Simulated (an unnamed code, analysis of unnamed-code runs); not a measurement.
# monolayer InSe with Ti_In, part 3 of 3

We look for the structure, spin, formation energy and gap states of neutral Ti_In in monolayer InSe. Model: a cell of 32 host atoms with 1 In taken out and 1 Ti put in.

unnamed code; plane-wave PAW DFT, LDA and PBEsol; supercells relaxed in a periodic cell with vacuum, the primitive cell and the final single points with the Coulomb interaction cut along the normal.

So far, gap on the k-mesh (eV): step 4 (band edges against the vacuum level) 1.65.

### Step 6. Energies and states on the vacuum scale

Level of this step: plane-wave PAW DFT, LDA, Coulomb cut-off along the normal; single point of a defect in a monolayer on the structure relaxed with LDA (unnamed code).

Single points with the cut-off give energies without the images along the normal, and levels against the vacuum; the images in the plane remain.

The cell differs from the one that the last finished run ended in (c 17.000 → 34.000 Å).

The input, q0_M1.point.lda/input.yaml:

```yaml
crystal:
  lattice:
    - [15.86363157, 0.0, 0.0]
    - [-3.96590789, 10.95743643, 0.0]
    - [0.0, 0.0, 34.0]
  atoms:
    - { symbol: In, position: [-0.00064576, -0.00149594, 0.50809346] }
    - { symbol: In, position: [0.05996701, 0.24063198, 0.48971021] }
[... 7 atom lines left out ...]
    - { symbol: In, position: [0.30797997, 0.23961508, 0.49001867] }
    - { symbol: Se, position: [0.3536322, 0.40766641, 0.54746081] }
    - { symbol: Se, position: [0.46153911, 0.33835398, 0.45218909] }
[... 6 atom lines left out ...]
    - { symbol: Se, position: [0.60101606, 0.40338562, 0.54804162] }
[... 1 atom line left out ...]
    - { symbol: Ti, position: [0.4922327, 0.46082958, 0.51185196] }
    - { symbol: In, position: [0.55480697, 0.71459225, 0.49820584] }
[... 9 atom lines left out ...]
    - { symbol: Se, position: [0.96044475, 0.83842287, 0.44925133] }
  periodic: [true, true, false]
basis:
  ecutwfc: 420
  xc_grid: 2
hamiltonian:
  xc: lda
kpoints:
  mp_grid: { grid: [1, 2, 1] }
magnetization:
  spin_polarized: true
  initial_magnetization: 1
  spin_locking: { lock_magnetization: hard }
scf:
  occupations: { method: fermi_dirac, width: 0.01 }
  max_iter: 80
output:
  forces: true
  eigenvalues: true
  eigenstates: { localisation: true }
  populations: true
  band_densities: [{ bands: [v1, v1] }, { bands: [c1, c1] }]
  write_density: true
  write_potential: true
  volumetric_format: npy
checkpoint:
  write: "../q0_M1.point.lda.run"
  compress: false
  write_wavefunctions: false
  write_every: 100000
```

The run is started by

```console
$ dft run input.yaml --threads 4 --pin off --max-ram 10362MiB --backend cpu --events-out ev --progress --plain --runs-dir out
```

Numbers of over 12 decimals in the logs are rounded to 6 here.

Log:

```text
[...]
Crystal: 32 atoms, lattice volume = 5910.041 Å³
Basis set: ecut = 420 eV, 115555 PW (Γ), exchange–correlation on 216×160×480 points (8 copies of the dense FFT grid, shifted against one another)
Bands: 279, of which v1, the nominal top of the filled ones, is band 232 counted from 1 (231 counted from 0)
Symmetry: 1 space group operations
[...]
k-points: 2
[...]
Starting moments: Σ|m| = 1 μB on 32 of 32 sites
[...]
SCF iter   1: F=—  HF=-170437.726134 eV  |F-HF|=—  |Δ(HF+E_count)|=         —  Δρ=5.89e-3 (↑5.89e-3 ↓5.72e-3)  dr2=1.15e1  dr2_m=2.81e-1  M=1.000 μB ∫|m|=1.108 μB  β_m=0.30  ethr=1.82e-3  ⟨swp⟩=20.0  Hψ=7415  notcnv=17
eigensolver tolerance schedule calibrated: the retry pair's looser diagonalisation under-reported the residual by θ = 0.26 (0.15/decade); [...]
[...]
spin=Collinear: Resta preconditioning applied to the charge; magnetization (m = ρ↑ − ρ↓) channel mixes plain (no charge-response kernel on spin).
SCF iter   2: F=—  HF=-170443.806175 eV  |F-HF|=—  |Δ(HF+E_count)|=    6.08e0  Δρ=4.04e-3 (↑3.71e-3 ↓4.04e-3)  dr2=4.17e0  dr2_m=1.03e-1  M=1.000 μB ∫|m|=1.099 μB  β_m=0.49  ethr=1.08e-3  ⟨swp⟩=12.0  Hψ=2855  notcnv=2  defer=11
[...]
SCF iter  19: F=-170450.677791 eV  HF=-170450.677791 eV  |F-HF|=1.34e-9  |Δ(HF+E_count)|=   1.02e-9  Δρ=9.70e-9 (↑9.70e-9 ↓4.86e-9)  dr2=1.32e-11  dr2_m=1.89e-12  M=1.000 μB ∫|m|=1.194 μB  ethr=7.03e-12 (applied; sched 1.00e-12)  ⟨swp⟩=2.0  Hψ=2044  notcnv=0
SCF 1 converged in 19 iterations: F = -170450.677791 eV  dr2 = 1.32e-11
  Residual-converged pass: ⟨swp⟩=8.5  Hψ=5088  notcnv=0  max |occ|·‖R‖ = 9.6e-9 eV (tolerance 1.0e-8 eV)  dr2=1.57e-11  dr2_m=2.20e-12  dr2_onsite=2.53e-12  max |Δocc| = 1.1e-14
[...]
SCF converged after 19 iterations
Magnetization: 1.0000 μB (232.0000 up, 231.0000 down)
Absolute magnetization: 1.1894 μB (∫|ρ↑−ρ↓|, with the PAW one-centre terms)
[...]
Per-site moments (μB) at R_I (Å): [(5.83289239565052e-6, 1.076859), (0.000251698, 1.080435), (0.00295906, 1.082202), [... 29 left out ...]
Free energy (F): -170450.677791 eV
[...]
Internal energy: -170450.677699 eV  (E = F + TS)
E sigma→0 (E₀):  -170450.677745 eV
Entropy (-TS):   -0.000092 eV (-0.003 meV/atom)
Fermi energy:    -4.398144 (↑ -4.398144, ↓ -4.839739) eV
[...]
--- Forces (eV/Å), atoms counted from 1 ---
  atom   1  In     0.00510710    -0.00250218     0.00232733
  atom   2  In     0.00222259    -0.00285570    -0.00103607
  [... 7 atoms left out ...]
  atom  10  In     0.00214153    -0.00189389     0.00076303
  atom  11  Se    -0.00024102     0.00194199     0.00342795
  atom  12  Se    -0.00091636     0.00989063     0.00122259
  atom  13  In     0.00427460    -0.00259441     0.00066621
  [... 4 atoms left out ...]
  atom  18  In    -0.00441591    -0.00061173    -0.00533460
  atom  19  Se     0.00602878     0.00267589     0.00114777
  [... 1 atom left out ...]
  atom  21  Ti    -0.00049038    -0.00220609    -0.00187846
  atom  22  In    -0.00169484    -0.00904196     0.00152253
  [... 1 atom left out ...]
  atom  24  Se     0.00617209     0.00310442     0.00154931
  [... 4 atoms left out ...]
  atom  29  In    -0.00303623    -0.00083858    -0.00109658
  [... 3 atoms left out ...]
  max |Σ_I F_I| component: 2.42e-6 eV/Å
--- Band table (eV) ---
[...]
[... further k-points left out ...]
  ° read free of the cell's end (the report's vacuum.weakly_bound_levels)
--- Löwdin populations: 32 sites ---
  site symbol       q [e]    m [muB]
     0     In     12.6997     0.0001
     1     In     12.7013     0.0006
  [... 7 atoms left out ...]
     9     In     12.7485     0.0170
    10     Se     16.2329    -0.0317
    11     Se     16.2139    -0.0155
    12     In     12.7326     0.0432
  [... 4 atoms left out ...]
    17     In     12.7482     0.0148
    18     Se     16.2348    -0.0327
  [... 1 atom left out ...]
    20     Ti     11.2918     0.8445
    21     In     12.9388     0.0189
  [... 1 atom left out ...]
    23     Se     16.2373    -0.0033
  [... 4 atoms left out ...]
    28     In     12.7358     0.0389
  [... 3 atoms left out ...]
  spilling = 0.002496 (of n_electrons = 463.000000)
--- Band densities, each state counted as filled ---
  window                                       electrons  max residual (eV)  cut levels
  bands: [v1, v1]                    1.000000 + 1.000000             3.7e-4           0
  bands: [c1, c1]                    1.000000 + 1.000000             3.5e-4           0
```

Wall time 12 min (4 threads of Arm Neoverse V1, shared host); peak memory 8.6 GiB.

With the cut-off the largest force on the relaxed structure is 0.010 eV/Å, so the structure stays at rest.

From eigenstates.tsv, first k-point; energies on the run's zero. The participation number counts the atoms that a state is spread over, of 32; bands count from 0.

| spin | band | energy (eV) | occupation | participation | largest share on | share |
| --- | --- | --- | --- | --- | --- | --- |
| down | 225 | -6.508 | 1.00 | 19.1 | Se20 | 0.10 |
| down | 226 | -6.480 | 1.00 | 4.6 | Se23 | 0.34 |
| down | 227 | -6.273 | 1.00 | 10.3 | Se24 | 0.15 |
| down | 228 | -6.026 | 1.00 | 23.1 | Se16 | 0.09 |
| down | 229 | -5.882 | 1.00 | 19.5 | In22 | 0.10 |
| down | 230 | -5.635 | 1.00 | 22.0 | Ti21 | 0.08 |
| down | 231 | -4.041 | 0.00 | 2.4 | Ti21 | 0.63 |
| down | 232 | -3.949 | 0.00 | 21.8 | Ti21 | 0.13 |
| down | 233 | -3.939 | 0.00 | 6.8 | Ti21 | 0.36 |
| down | 234 | -3.652 | 0.00 | 8.1 | Ti21 | 0.32 |
| down | 235 | -3.547 | 0.00 | 21.2 | Ti21 | 0.12 |
| up | 226 | -6.483 | 1.00 | 4.7 | Se23 | 0.33 |
| up | 227 | -6.275 | 1.00 | 10.3 | Se24 | 0.15 |
| up | 228 | -6.070 | 1.00 | 19.2 | Ti21 | 0.12 |
| up | 229 | -5.926 | 1.00 | 22.1 | Ti21 | 0.08 |
| up | 230 | -5.671 | 1.00 | 22.5 | Se27 | 0.07 |
| up | 231 | -4.508 | 1.00 | 2.5 | Ti21 | 0.62 |
| up | 232 | -4.328 | 0.00 | 2.1 | Ti21 | 0.69 |
| up | 233 | -4.014 | 0.00 | 19.5 | Ti21 | 0.16 |
| up | 234 | -3.815 | 0.00 | 4.5 | Ti21 | 0.45 |
| up | 235 | -3.670 | 0.00 | 4.3 | Ti21 | 0.47 |
| up | 236 | -3.579 | 0.00 | 11.1 | Ti21 | 0.25 |

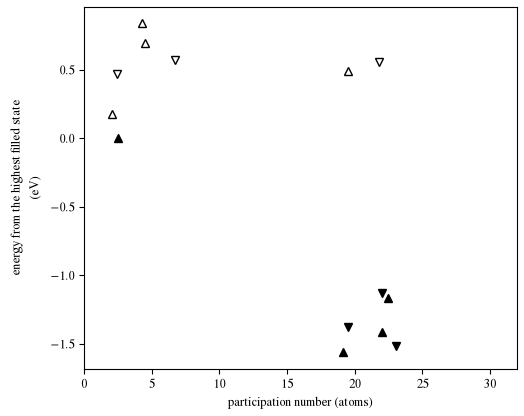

States next to the filling edge at the first k-point: energy against spread. Filled marks are occupied, open marks empty; triangles up and down are the spins.

Under LDA at the first k-point of a 1×2×1 Γ-centred mesh, the highest filled state is spin up, spread over 3 of 32 atoms, and the lowest empty one, 0.18 eV above it, is spin up, spread over 2 of 32 atoms.

Valence electrons by atom (Löwdin), nearest atoms first, with the excess over far atoms of the same element, which can also hold differences between inequivalent host sites (the log counts sites from 0):

| atom | distance from the centre (Å) | electrons | excess |
| --- | --- | --- | --- |
| Ti21 | 0.39 | 11.292 | - |
| In22 | 2.43 | 12.939 | 0.239 |
| Se11 | 2.54 | 16.233 | 0.007 |
| Se19 | 2.59 | 16.235 | 0.009 |
| Se12 | 2.60 | 16.214 | -0.012 |
| In10 | 3.51 | 12.748 | 0.048 |
| In18 | 3.58 | 12.748 | 0.048 |
| In13 | 4.00 | 12.733 | 0.033 |

The largest moments in the atoms' spheres: Ti21 0.60, In13 0.02, Se19 -0.01, In29 0.01, Se11 -0.01, Se12 -0.01 μB.

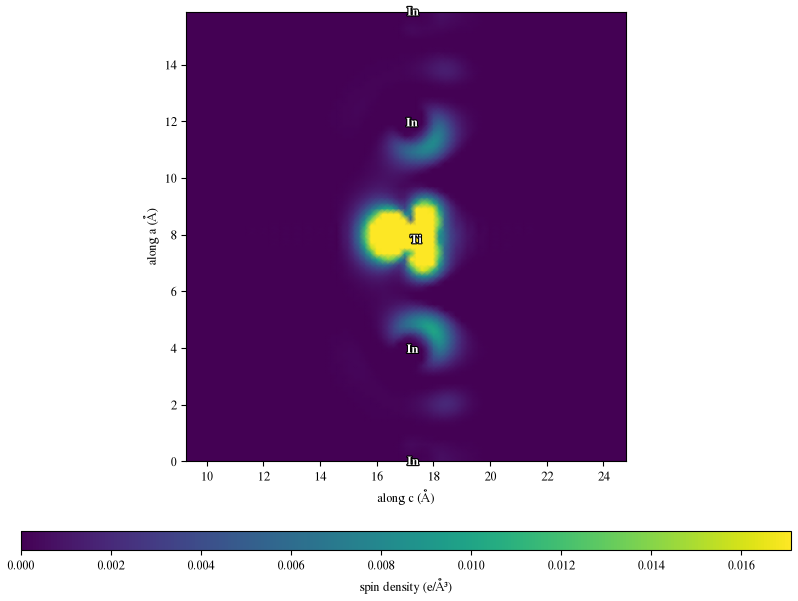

Spin density in the ca plane at fractional y = 0.496, through the centre, with atoms of In and Ti within 0.45 Å of it. The far vacuum is left out of the map.

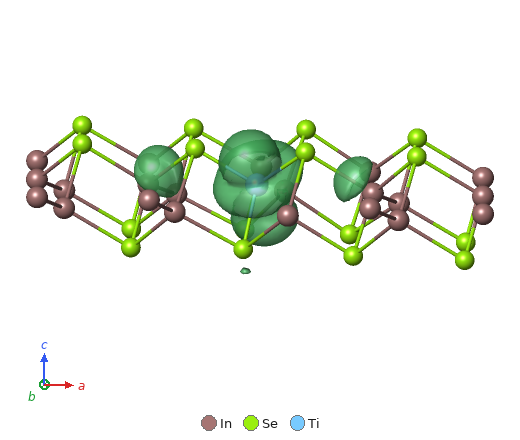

Surface of spin density = 0.0053 e/Å³, which holds about 70 % of the integral of its size. Bonds to atoms that aren't drawn are left out.

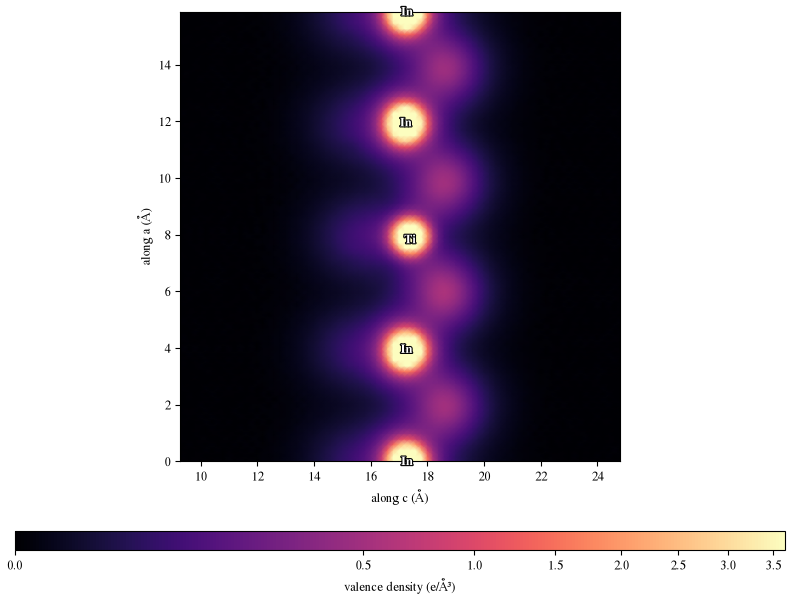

Valence density in the ca plane at fractional y = 0.496, through the centre, with atoms of In and Ti within 0.45 Å of it. It is the smooth field of the valence electrons, not physical close to the nuclei. The colour scale is stretched toward low values. The far vacuum is left out of the map.

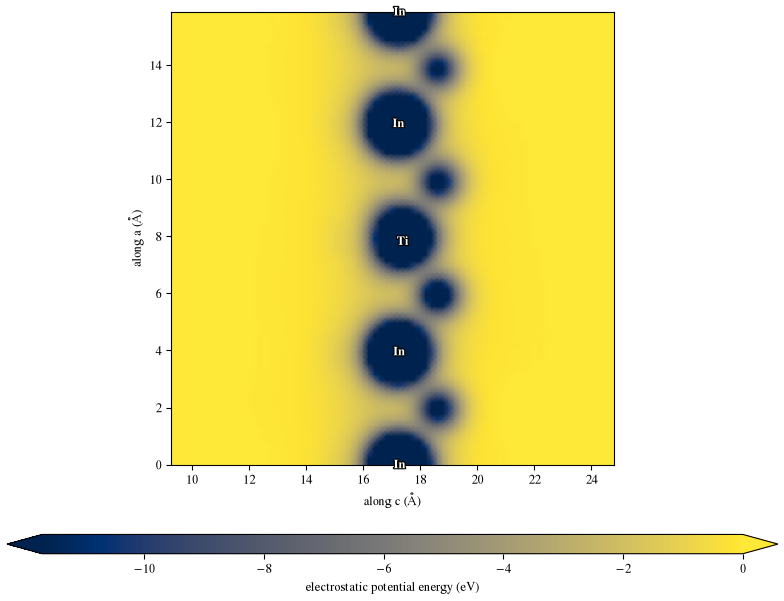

Electrostatic potential energy in the ca plane at fractional y = 0.496, through the centre, with atoms of In and Ti within 0.45 Å of it. With pseudopotentials it is smooth inside the atoms' cores, unlike the true potential. The far vacuum is left out of the map.

Formation energy from total energies, with In (body-centred tetragonal) and Ti (hcp) as references:

```
total moment (μB)  formation energy (eV)
                1                   0.17
                3                   1.59
```

At the limits that the elements set: 0.17 eV (In-rich) and -0.52 eV (Se-rich); other compounds of these elements are not counted.

Levels in the gap that spread over about a quarter of the atoms at most (wider ones, and those within about 0.1 eV of an edge, are left out):

```
spin  occupation  above the perfect sheet's valence top (eV)  atoms it spreads over
  up        1.00                                        1.08                    2.5
  up        0.00                                        1.26                    2.1
```

### Step 7. The same structures under PBEsol

PBEsol on the structures relaxed with LDA shows how much of the energy belongs to the functional at a fixed structure; lattice and atoms are not at rest under it.

q0_M1.point.pbesol/input.yaml, as its differences from q0_M1.point.lda/input.yaml of step 6:

```diff
@@ -24,3 +24,3 @@
 hamiltonian:
-  xc: lda
+  xc: pbesol
 kpoints:
@@ -37,10 +37,4 @@
   eigenvalues: true
-  eigenstates: { localisation: true }
-  populations: true
-  band_densities: [{ bands: [v1, v1] }, { bands: [c1, c1] }]
-  write_density: true
-  write_potential: true
-  volumetric_format: npy
 checkpoint:
-  write: "../q0_M1.point.lda.run"
+  write: "../q0_M1.point.pbesol.run"
   compress: false
```

Log:

```text
[...]
projector tables: rebuilt, as memory chose (as under --projector-tables rebuilt)
[...]
Crystal: 32 atoms, lattice volume = 5910.041 Å³
Basis set: ecut = 420 eV, 115555 PW (Γ), exchange–correlation on 216×160×480 points (8 copies of the dense FFT grid, shifted against one another)
Bands: 279, of which v1, the nominal top of the filled ones, is band 232 counted from 1 (231 counted from 0)
Symmetry: 1 space group operations
[...]
k-points: 2
[...]
Starting moments: Σ|m| = 1 μB on 32 of 32 sites
[...]
SCF iter  16: F=-172154.844633 eV  HF=-172154.844633 eV  |F-HF|=1.43e-9  |Δ(HF+E_count)|=   2.10e-9  Δρ=1.33e-7 (↑1.33e-7 ↓4.27e-8)  dr2=2.44e-9  dr2_m=2.73e-10  M=1.000 μB ∫|m|=1.234 μB  ethr=1.51e-12  ⟨swp⟩=3.2  Hψ=2450  notcnv=0
SCF 1 converged in 16 iterations: F = -172154.844633 eV  dr2 = 2.44e-9
[...]
--- Forces (eV/Å), atoms counted from 1 ---
  atom   1  In     0.00675942     0.04369740    -0.00089799
  atom   2  In     0.00613071    -0.04541659     0.00292923
  [... 7 atoms left out ...]
  atom  10  In     0.00729144    -0.04788235     0.00576899
  atom  11  Se    -0.13340211    -0.02427962     0.29921771
  atom  12  Se     0.00278915    -0.02053681    -0.33994302
  atom  13  In     0.01580197     0.02852903     0.00056645
  [... 4 atoms left out ...]
  atom  18  In    -0.01788860    -0.04852161     0.00093732
  atom  19  Se     0.13568338    -0.02904236     0.29724183
  [... 1 atom left out ...]
  atom  21  Ti     0.00428099     0.14835306    -0.02869313
  atom  22  In    -0.00484385    -0.05536357     0.04363195
  [... 1 atom left out ...]
  atom  24  Se    -0.01296188     0.02010793    -0.26512402
  [... 4 atoms left out ...]
  atom  29  In    -0.01598070     0.03023666    -0.00330862
  [... 3 atoms left out ...]
  max |Σ_I F_I| component: 1.85e-5 eV/Å
--- Band table (eV) ---
[...]
[... further k-points left out ...]
  ° read free of the cell's end (the report's vacuum.weakly_bound_levels)
[key lines of the parts left out:]
SCF converged after 16 iterations
Magnetization: 1.0000 μB (232.0000 up, 231.0000 down)
Free energy (F): -172154.844633 eV
Fermi energy:    -4.207933 (↑ -4.207933, ↓ -4.603588) eV
```

The job ended after 7.3 min (4 threads; peak memory 8.3 GiB; 28 min of CPU time).

Formation energy from total energies, with In (body-centred tetragonal) and Ti (hcp) as references:

```
total moment (μB)  formation energy (eV)
                1                   0.11
                3                   1.46
```

At the limits that the elements set: 0.11 eV (In-rich) and -0.68 eV (Se-rich); other compounds of these elements are not counted.

Against LDA the formation energy goes from 0.17 to 0.11 eV.

### Step 8. Results

```yaml
valence_top_of_the_perfect_sheet_below_vacuum: 5.59 eV
gap_of_the_perfect_sheet_lda: 1.65 eV
largest_displacement_common_shift_taken_out: 0.39 Å
atoms_nearest_to_the_centre: Ti 0.39, In 2.43, Se 2.54, Se 2.59, Se 2.60, In 3.51 Å
formation_energy_elements_as_references_lda: 0.17 eV
formation_energy_elements_as_references_pbesol: 0.11 eV
moment_of_the_lowest_state_among_those_obtained: 1 μB
levels_over_0p1_ev_inside_the_gap_on_about_a_quarter_of_the_atoms_or_fewer: 2
```

In words: Under LDA the neutral defect costs 0.17 eV against the perfect sheet and the elements' reference phases, lowest with the moment held at 1 μB; the state with 3 μB lies 1.42 eV higher. 2 localised Kohn–Sham levels lie inside the gap, counting those on about a quarter of the atoms or fewer and clear of the band edges; the highest filled one is 1.08 eV above the valence top; the lowest empty one is 0.38 eV below the conduction bottom. Across LDA and PBEsol the formation energy spans 0.06 eV on one structure. Keep in mind: the images lie 11.7 Å apart in the plane; semilocal functionals make the gap too small and spread bound carriers; Kohn–Sham levels are not transition levels, and excitons, strong in sheets, are left out; a free-standing sheet, no substrate.

[Logs are printed without paths, hosts, clocks, repeated set-up lines and the standing remarks that a program may print on its own settings, such as how far it seeks lower states.]

[Hosts, paths, dates, database ids (printed as entryN), source tags and the programs' standing remarks are cut or masked in the printed files.]

[Maps of the electrostatic potential energy from the unnamed code leave out the sawtooth potential of an applied field or a dipole correction, so their vacuum need not be flat.]
